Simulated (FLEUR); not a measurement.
# C: 7 runs along one coordinate

System: C (P6₃/mmc, 4 atoms in the cell).
Method: Kohn-Sham DFT of a periodic cell, PBEsol, all-electron, no spin polarisation (FLEUR MaX-R8.1 (later development tree)).

The 7 runs differ only in the geometry, by an even scaling of the cell at fixed fractional positions. The structure derives from an entry of the Crystallography Open Database.

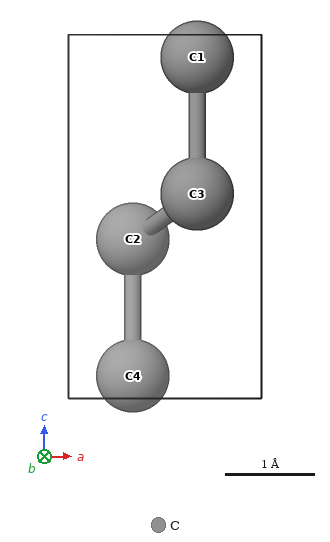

Figure 1. The structure of run 4 (ball-and-stick view of the cell of the calculation, along the b axis; atoms are numbered from 1 in the order of the input). An atom can appear more than once, as a periodic image.

**Input of run 4**
```
<?xml version="1.0" encoding="UTF-8" standalone="no"?>
<fleurInput fleurInputVersion="0.39">
   <comment>
      C                                                                                                   
   </comment>
   <calculationSetup>
      <cutoffs Kmax="5.5" Gmax="17.0" GmaxXC="17.0" numbands="0"/>
      <scfLoop itmax="60" minDistance="0.00001" maxIterBroyd="15" imix="Anderson" alpha="0.05" precondParam="0.0" spinf="2.0" sdNocoIR="T"/>
      <coreElectrons ctail="T" frcor="F" kcrel="0" coretail_lmax="0"/>
      <xcFunctional name="PBEs" relativisticCorrections="F"/>
      <magnetism jspins="1"/>
      <soc l_soc="F" theta="0.0" phi="0.0" spav="F"/>
      <expertModes spex="0" secvar="F"/>
      <geometryOptimization l_f="T" forcealpha="1.0" forcemix="BFGS" epsdisp="0.0005" epsforce="0.0002"/>
      <ldaU l_linMix="F" mixParam="0.05" spinf="1.0"/>
   </calculationSetup>
   <cell>
      <bzIntegration valenceElectrons="16.0" mode="hist" fermiSmearingEnergy="0.00183747">
         <kPointListSelection listName="default-1"/>
         <!-- k-points included here -->
         <xi:include xmlns:xi="http://www.w3.org/2001/XInclude" href="kpts.xml"> </xi:include>
      </bzIntegration>
      <!-- symmetry operations included here -->
      <xi:include xmlns:xi="http://www.w3.org/2001/XInclude" href="sym.xml"> </xi:include>
      <bulkLattice scale="1.0">
         <bravaisMatrix>
            <row-1>    4.7660782588536597     0.0000000000000000     0.0000000000000000</row-1>
            <row-2>   -2.3830391294268298     4.1275448486208255     0.0000000000000000</row-2>
            <row-3>    0.0000000000000000     0.0000000000000000     7.7830260167775593</row-3>
         </bravaisMatrix>
      </bulkLattice>
   </cell>
   <atomSpecies>
      <species name="Carbon (C)" element="C" atomicNumber="6">
         <mtSphere radius="1.31" gridPoints="447" logIncrement="0.023"/>
         <atomicCutoffs lmax="8" lnonsphr="8"/>
         <electronConfig flipSpins="F">
            <coreConfig>(1s1/2)</coreConfig>
            <valenceConfig>(2s1/2) (2p1/2) (2p3/2)</valenceConfig>
            <stateOccupation state="(2p1/2)" spinUp="0.333333" spinDown="0.333333"/>
            <stateOccupation state="(2p3/2)" spinUp="0.666667" spinDown="0.666667"/>
         </electronConfig>
         <energyParameters s="2" p="2" d="3" f="4"/>
         <lo type="SCLO" l="0" n="2" eDeriv="2"/>
         <lo type="SCLO" l="1" n="2" eDeriv="2"/>
         <lo type="SCLO" l="2" n="3" eDeriv="2"/>
      </species>
   </atomSpecies>
   <atomGroups>
      <atomGroup species="Carbon (C)">
         <relPos label="                   1">-1.000/3.000 1.000/3.000 -1.000/16.000</relPos>
         <relPos label="                   2">1.000/3.000 -1.000/3.000 7.000/16.000</relPos>
         <relPos label="                   3">-1.000/3.000 1.000/3.000 -7.000/16.000</relPos>
         <relPos label="                   4">1.000/3.000 -1.000/3.000 1.000/16.000</relPos>
         <force calculate="T" relaxXYZ="TTT"/>
      </atomGroup>
   </atomGroups>
   <output dos="F" band="F" slice="F">
      <checks vchk="F" cdinf="F"/>
      <bandDOS minEnergy="-.5*Htr" maxEnergy="0.5*Htr" sigma="0.015" storeEVData="T"/>
      <vacuumDOS vacdos="F" integ="F" star="F" nstars="0" locx1="0.0" locy1="0.0" locx2="0.0" locy2="0.0" nstm="0" tworkf="0.0"/>
      <unfoldingBand unfoldBand="F" supercellX="1" supercellY="1" supercellZ="1"/>
      <plotting iplot="0" polar="F">
         <plot TwoD="T" vec1="  1.0  0.0  0.0" vec2="  0.0  1.0  0.0" vec3="  0.0  0.0  1.0" zero="  0.0  0.0  0.0" file="plot"/>
      </plotting>
      <chargeDensitySlicing numkpt="0" minEigenval="0.0" maxEigenval="0.0" nnne="0" pallst="F"/>
      <specialOutput eonly="F"/>
      <moessbauerParams electricFieldGradient="T" isomerShift="T" coreHyperfine="T" valenceHyperfine="T"/>
      <magneticCircularDichroism mcd="F" energyLo="-10.0" energyUp="0.0"/>
   </output>
  <!-- We include the file relax.xml here to enable relaxations (see documentation) -->
  <xi:include xmlns:xi="http://www.w3.org/2001/XInclude" href="relax.xml"> <xi:fallback/> </xi:include>
</fleurInput>
```

Command:
```bash
inpgen -f crystal.txt -profile fastHighL; mpirun -n 4 fleur_MPI -pe_per_kpt 1
```

Run 2 has the same physical settings and fractional positions; its lattice vectors (Å) are:
```
   2.488013    0.000000    0.000000
  -1.244007    2.154683    0.000000
   0.000000    0.000000    4.062936
```

**Results, with one run withheld**

```csv
run,volume per atom (Å³),"free energy per atom, from the lowest run given (meV)",gap on the mesh (eV)
1,5.332,23.82,2.93
2,5.445,?,?
3,5.559,0.88,3.07
4,5.672,0.00,3.14
5,5.786,5.31,3.20
6,5.899,16.31,3.27
7,6.012,32.43,3.32
```

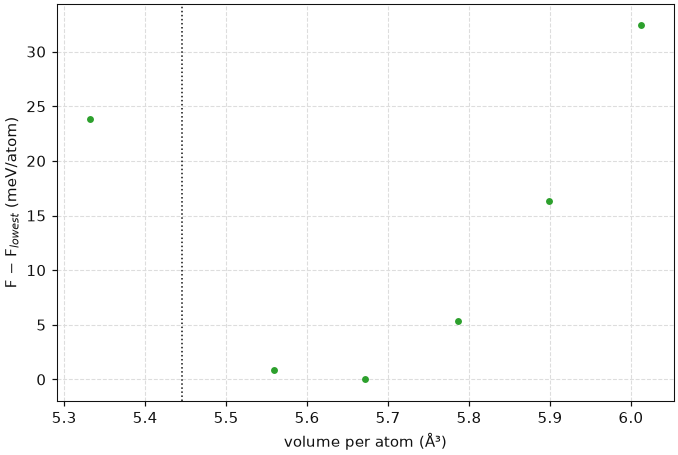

Figure 2. Free energy per atom of the runs given; the dotted line marks run 2.

Fit the runs given and predict run 2.

A cubic polynomial in V^(−2/3) (the Birch–Murnaghan form), fitted to the 6 runs given, misses them by at most 0.02 meV per atom. With x = V^(−2/3) − 0.31329 Å⁻², it reads F = 0.82575 − 950.85 x + 1.7977e+05 x² − 1.3859e+05 x³ (meV per atom). At run 2 it gives 8.66 meV per atom, and the run itself gives 8.60. The fit has its minimum at 5.631 Å³ per atom, where V d²F/dV² gives 451 GPa. Cell shape and fractional positions are held, so this is the stiffness under even scaling; the relaxed bulk modulus wasn't computed. The gap on the mesh goes, without turning, from 2.93 eV in run 1 to 3.32 eV in run 7; run 2 has 3.00 eV. These are gaps of this functional on this mesh, which can miss the band edges; they aren't the measured gap.

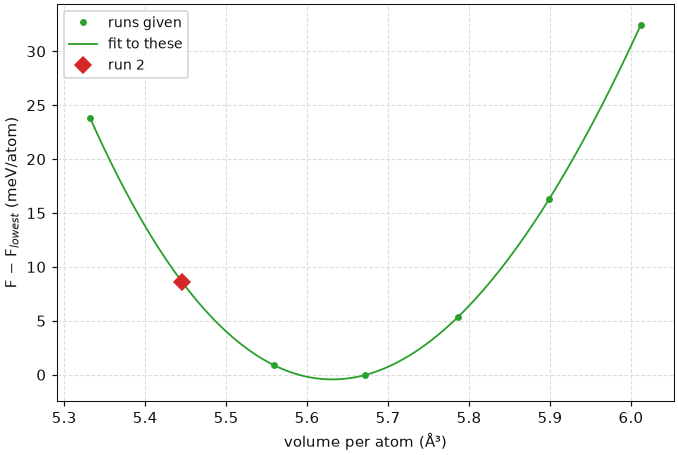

Figure 3. The fit and the withheld run.

**Output (run 2)**
```
Welcome to FLEUR        (www.flapw.de)
      MaX-Release 8.1          (www.max-centre.eu)

 ========== k-point set info ==========
 Selected k-point list: default-1
 k-point list type: mesh
 12 x 12 x 7
 Number of k points: 76

 ------------Calculation Setup---------------------------
 Number of MPI-tasks      :            4
 Number of PE/node        :            4
 Number of OMP-threads    :            1
 Using exactly            1  PE per kpt
 Using exactly            1  PE per kpt
 k-points in parallel     :            4
 pe's per k-point         :            1
 No of k-point loops      :           19
 Using exactly            1  PE per kpt
 Using exactly            1  PE per kpt
 Eigenvalue solver        :       lapack
 Number of basis functions:          488
 Approximate size of matrices (H+S) per k-point:         0.004 GB
 --------------------------------------------------------

 Iteration:     1   Distance:      27.12148241 me/bohr^3

 Iteration:     2   Distance:      25.53099756 me/bohr^3

 Iteration:     3   Distance:       3.96237074 me/bohr^3

 Iteration:     4   Distance:       1.23078810 me/bohr^3

 Iteration:     5   Distance:       0.26778610 me/bohr^3

 Iteration:     6   Distance:       0.04700022 me/bohr^3

 Iteration:     7   Distance:       0.01485612 me/bohr^3

 Iteration:     8   Distance:       0.00045586 me/bohr^3

 Iteration:     9   Distance:       0.00051294 me/bohr^3

 Iteration:    10   Distance:       0.00010483 me/bohr^3

 Iteration:    11   Distance:       0.00002271 me/bohr^3

 Iteration:    12   Distance:       0.00000635 me/bohr^3

 ********************************************************************
 Run finished successfully
 Stop message:
   all done
 ********************************************************************
```

Wall time of the runs with 4 atoms in the input: PBEsol equation of state (6 runs), 15 to 17 s each; PBEsol single point, 21 s. They ran on 4 MPI ranks of Arm Neoverse V2. The times give a sense of scale, and aren't a controlled comparison. The hosts were shared with other jobs.
